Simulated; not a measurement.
# GaP (F-43m): the host for defect calculations, part 2 of 2

Before any defect goes in: GaP (F-43m) at rest, and how it screens a charge.

Plane-wave PAW DFT, r2SCAN; relaxation of the host's cell and atoms; PAW set soft_1 (the session's first sound run).

So far, mean electronic dielectric tensor: step 3 (dielectric tensors of the host) 10.7.

### 5. Defect free supercell at the zone centre

Level of this step: plane-wave PAW DFT, r2SCAN; single point of the defect-free host, a test of the k-point sampling; PAW set soft_1.

System of this step: GaP (F-43m). The cell holds 54 atoms: 27 Ga and 27 P. Cell: a = 11.565 Å, b = 11.565 Å, c = 11.565 Å, α = 60.0°, β = 60.0°, γ = 60.0°.

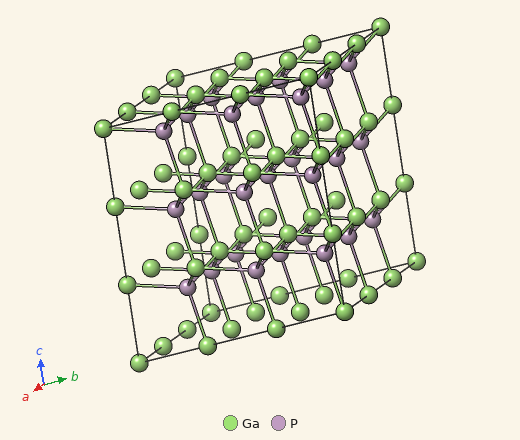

The cell of this step (gallium green, phosphorus pink). Bonds to atoms that aren't drawn are left out. Some periodic images of atoms are drawn too.

Input file pristine.sampling_gamma/input.yaml:

```yaml
crystal:
  lattice:
    - [0.0, 8.1774375, 8.1774375]
    - [8.1774375, 0.0, 8.1774375]
    - [8.1774375, 8.1774375, 0.0]
  atoms:
    - { symbol: Ga, position: [0.0, 0.0, 0.0] }
    - { symbol: P, position: [0.25, 0.25, 0.25] }
    - { symbol: Ga, position: [0.0, 0.0, 0.3333333333] }
    - { symbol: P, position: [0.25, 0.25, 0.5833333333] }
    - { symbol: Ga, position: [0.0, 0.0, 0.6666666667] }
    - { symbol: P, position: [0.25, 0.25, 0.9166666667] }
    - { symbol: Ga, position: [0.0, 0.3333333333, 0.0] }
    - { symbol: P, position: [0.25, 0.5833333333, 0.25] }
    - { symbol: Ga, position: [0.0, 0.3333333333, 0.3333333333] }
    - { symbol: P, position: [0.25, 0.5833333333, 0.5833333333] }
    - { symbol: Ga, position: [0.0, 0.3333333333, 0.6666666667] }
    - { symbol: P, position: [0.25, 0.5833333333, 0.9166666667] }
    - { symbol: Ga, position: [0.0, 0.6666666667, 0.0] }
    - { symbol: P, position: [0.25, 0.9166666667, 0.25] }
    - { symbol: Ga, position: [0.0, 0.6666666667, 0.3333333333] }
    - { symbol: P, position: [0.25, 0.9166666667, 0.5833333333] }
    - { symbol: Ga, position: [0.0, 0.6666666667, 0.6666666667] }
    - { symbol: P, position: [0.25, 0.9166666667, 0.9166666667] }
    - { symbol: Ga, position: [0.3333333333, 0.0, 0.0] }
    - { symbol: P, position: [0.5833333333, 0.25, 0.25] }
    - { symbol: Ga, position: [0.3333333333, 0.0, 0.3333333333] }
    - { symbol: P, position: [0.5833333333, 0.25, 0.5833333333] }
    - { symbol: Ga, position: [0.3333333333, 0.0, 0.6666666667] }
    - { symbol: P, position: [0.5833333333, 0.25, 0.9166666667] }
    - { symbol: Ga, position: [0.3333333333, 0.3333333333, 0.0] }
    - { symbol: P, position: [0.5833333333, 0.5833333333, 0.25] }
    - { symbol: Ga, position: [0.3333333333, 0.3333333333, 0.3333333333] }
    - { symbol: P, position: [0.5833333333, 0.5833333333, 0.5833333333] }
    - { symbol: Ga, position: [0.3333333333, 0.3333333333, 0.6666666667] }
    - { symbol: P, position: [0.5833333333, 0.5833333333, 0.9166666667] }
    - { symbol: Ga, position: [0.3333333333, 0.6666666667, 0.0] }
    - { symbol: P, position: [0.5833333333, 0.9166666667, 0.25] }
    - { symbol: Ga, position: [0.3333333333, 0.6666666667, 0.3333333333] }
    - { symbol: P, position: [0.5833333333, 0.9166666667, 0.5833333333] }
    - { symbol: Ga, position: [0.3333333333, 0.6666666667, 0.6666666667] }
    - { symbol: P, position: [0.5833333333, 0.9166666667, 0.9166666667] }
    - { symbol: Ga, position: [0.6666666667, 0.0, 0.0] }
    - { symbol: P, position: [0.9166666667, 0.25, 0.25] }
    - { symbol: Ga, position: [0.6666666667, 0.0, 0.3333333333] }
    - { symbol: P, position: [0.9166666667, 0.25, 0.5833333333] }
    - { symbol: Ga, position: [0.6666666667, 0.0, 0.6666666667] }
    - { symbol: P, position: [0.9166666667, 0.25, 0.9166666667] }
    - { symbol: Ga, position: [0.6666666667, 0.3333333333, 0.0] }
    - { symbol: P, position: [0.9166666667, 0.5833333333, 0.25] }
    - { symbol: Ga, position: [0.6666666667, 0.3333333333, 0.3333333333] }
    - { symbol: P, position: [0.9166666667, 0.5833333333, 0.5833333333] }
    - { symbol: Ga, position: [0.6666666667, 0.3333333333, 0.6666666667] }
    - { symbol: P, position: [0.9166666667, 0.5833333333, 0.9166666667] }
    - { symbol: Ga, position: [0.6666666667, 0.6666666667, 0.0] }
    - { symbol: P, position: [0.9166666667, 0.9166666667, 0.25] }
    - { symbol: Ga, position: [0.6666666667, 0.6666666667, 0.3333333333] }
    - { symbol: P, position: [0.9166666667, 0.9166666667, 0.5833333333] }
    - { symbol: Ga, position: [0.6666666667, 0.6666666667, 0.6666666667] }
    - { symbol: P, position: [0.9166666667, 0.9166666667, 0.9166666667] }
basis:
  ecutwfc: 500
  xc_grid: 2
hamiltonian:
  xc: r2scan
  pseudopotentials: { kind: paw, paw: { folder: soft_1 } }
kpoints:
  mp_grid: { grid: [1, 1, 1] }
scf:
  occupations: { method: fermi_dirac, width: 0.01 }
  max_iter: 100
  lower_state_search: "off"
checkpoint:
  write: "../pristine.sampling_gamma.run"
  compress: false
  write_wavefunctions: false
  write_every: 100000
```

On the command line:

```console
$ dft run input.yaml --threads 32 --pin off --max-ram 84787MiB --backend cuda --events-out ev --progress --plain --runs-dir out --max-vram 78GiB
```

Numbers of over 12 decimals in the logs are rounded to 6 here.

What it wrote:

```text
[...]
GPU FFT provider: cuFFT
GPU libraries: cuBLAS 13.8.1, cuFFT 12.4.0, cuSOLVER 12.3.2
[...]
Crystal: 54 atoms, lattice volume = 1093.658 Å³
Basis set: ecut = 500 eV, 27725 PW (Γ), exchange–correlation on 180×180×180 points (8 copies of the dense FFT grid, shifted against one another)
Bands: 297, of which v1, the nominal top of the filled ones, is band 243 counted from 1 (242 counted from 0)
Symmetry: 648 space group operations
[...]
k-points: 1
[...]
GPU buffer pool allocated for 729000 grid points (all kernels)
[...]
SCF iter   1: F=-122846.695817 eV  HF=-122850.954156 eV  |Δ(HF+E_count)|=         —  Δρ=5.49e-2  dr2=2.37e1  dr2_τ=5.97e-1  Hψ=1145
[...]
SCF iter   3: F=-122850.164891 eV  HF=-122850.164910 eV  |Δ(HF+E_count)|=   4.66e-1  Δρ=3.63e-3  dr2=2.19e-1  dr2_τ=3.50e-3  Hψ=370
automatic band count: iteration 3 solves 281 bands in place of 297: the levels show a gap, and the empty bands left out lie too high to hold charge; the band table lists the bands solved (type scf.n_extra_bands for more)
SCF iter   4: F=-122850.183958 eV  HF=-122850.188562 eV  |Δ(HF+E_count)|=   2.37e-2  Δρ=1.80e-3  dr2=1.71e-2  dr2_τ=2.61e-4  Hψ=535
[...]
SCF iter   9: F=-122850.189170 eV  HF=-122850.189170 eV  |Δ(HF+E_count)|=   2.06e-7  Δρ=1.17e-6  dr2=2.51e-8  dr2_τ=2.36e-10  Hψ=753
SCF 1 converged in 9 iterations: F = -122850.189170 eV  dr2 = 2.51e-8
[...]
SCF converged after 9 iterations
Free energy (F): -122850.189170 eV
[...]
Internal energy: -122850.189170 eV  (E = F + TS)
E sigma→0 (E₀):  -122850.189170 eV
Fermi energy:    7.954454 eV
[...]
```

The job ended after 2 s (1 × NVIDIA GB200 with 32 threads of Arm Neoverse V2, shared host; peak memory 1.2 GiB).

### 6. Defect free supercell at the quarter point

The supercell is run at one point off the zone centre, to see how far that sampling misses the dense mesh.

pristine.sampling_quarter/input.yaml, as its differences from pristine.sampling_gamma/input.yaml of step 5:

```diff
@@ -67,3 +67,3 @@
 kpoints:
-  mp_grid: { grid: [1, 1, 1] }
+  mp_grid: { grid: [1, 1, 1], shift: [0.25, 0.25, 0.25] }
 scf:
@@ -73,3 +73,3 @@
 checkpoint:
-  write: "../pristine.sampling_gamma.run"
+  write: "../pristine.sampling_quarter.run"
   compress: false
```

What it wrote:

```text
[...]
GPU FFT provider: cuFFT
GPU libraries: cuBLAS 13.8.1, cuFFT 12.4.0, cuSOLVER 12.3.2
[...]
Crystal: 54 atoms, lattice volume = 1093.658 Å³
Basis set: ecut = 500 eV, 27725 PW (Γ), exchange–correlation on 180×180×180 points (8 copies of the dense FFT grid, shifted against one another)
Bands: 297, of which v1, the nominal top of the filled ones, is band 243 counted from 1 (242 counted from 0)
Symmetry: 162 space group operations
k-points: 1
[...]
GPU buffer pool allocated for 729000 grid points (all kernels)
[...]
SCF iter   1: F=-122854.427003 eV  HF=-122857.483198 eV  |Δ(HF+E_count)|=         —  Δρ=5.22e-2  dr2=2.05e1  dr2_τ=5.16e-1  Hψ=1156
[...]
SCF iter   9: F=-122857.216440 eV  HF=-122857.216440 eV  |Δ(HF+E_count)|=   1.77e-7  Δρ=8.58e-7  dr2=1.29e-8  dr2_τ=1.05e-10  Hψ=910
SCF 1 converged in 9 iterations: F = -122857.216440 eV  dr2 = 1.29e-8
[...]
SCF converged after 9 iterations
Free energy (F): -122857.216440 eV
[...]
Internal energy: -122857.216440 eV  (E = F + TS)
E sigma→0 (E₀):  -122857.216440 eV
Fermi energy:    7.909686 eV
[...]
```

Wall time 1.8 s (1 × NVIDIA GB200 with 32 threads); peak memory 1.5 GiB.

### 7. Summary of results

- primitive cell vectors, lengths: 3.855, 3.855, 3.855 Å
- electronic dielectric constant: 10.68
- static dielectric constant: 12.72
- gap on the k-mesh of the response run (PBEsol): 1.52 eV
- energy an atom at the zone centre alone less that on the dense mesh: 0.242 eV
- energy an atom at one point at (¼, ¼, ¼) less that on the dense mesh: 0.112 eV

What this shows: The k-mesh can miss the band edges, so this gap is an upper bound at this level. All at zero temperature.

[Logs are printed without paths, hosts, clocks, repeated set-up lines and the standing remarks that a program may print on its own settings, such as how far it seeks lower states.]

[Hosts, paths, dates, database ids (printed as entryN), source tags and the programs' standing remarks are cut or masked in the printed files.]

[Runs of the host that timed out are not shown.]

[For some hosts the program warned that the k-mesh of the response run may be too coarse for force constants and the static dielectric constant; such warnings are not always shown.]

[The program warned that the k-mesh of a response run behind this text may be too coarse: force constants, and the static dielectric constant and all else formed from them, are not shown converged.]
